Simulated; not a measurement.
# Which axis? Three views of HCl

HCl (space group I4/mmm, No. 139), with a = 5.299 Å and c = 3.067 Å. The picture shows the structure after relaxing cell and atoms with PBEsol.

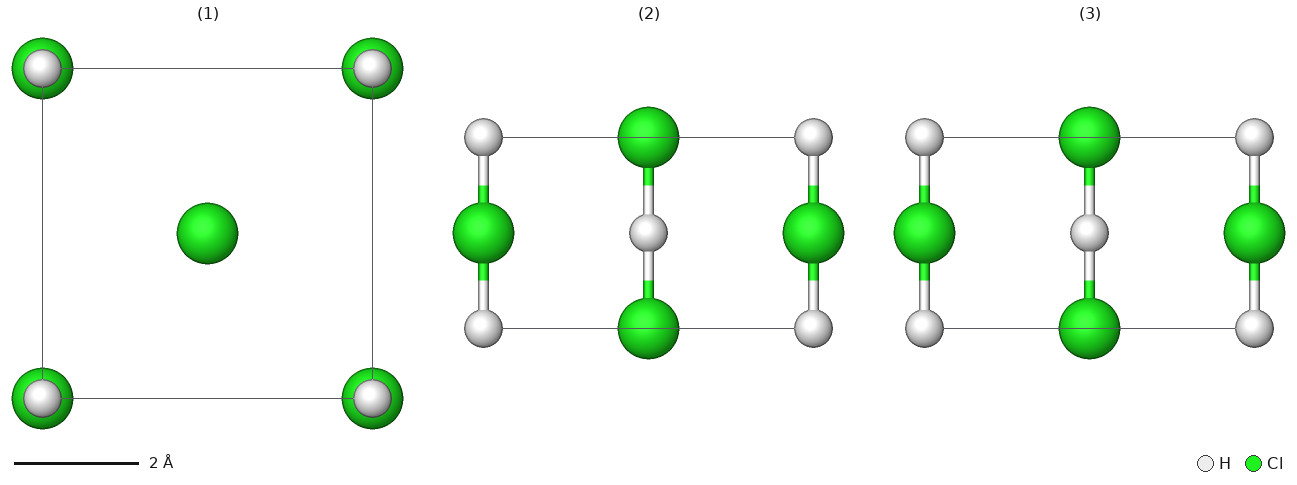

## Exercises

1. Which panel looks down c?

## Answers

1. Panel (1). Down c the outline of a tetragonal cell is a square, 5.30 Å on a side. The other two show rectangles of 5.30 by 3.07 Å.

Atoms that lie behind one another merge in such a view: the 15 balls drawn show at 9 places down a, 9 places down b and 5 places down c.

Run time: 6.4 s on 2 threads of Arm Neoverse V2, shared host (cell relaxation, PBEsol, HCl, 2 atoms, k-mesh 8×8×8, cutoff 420 eV).
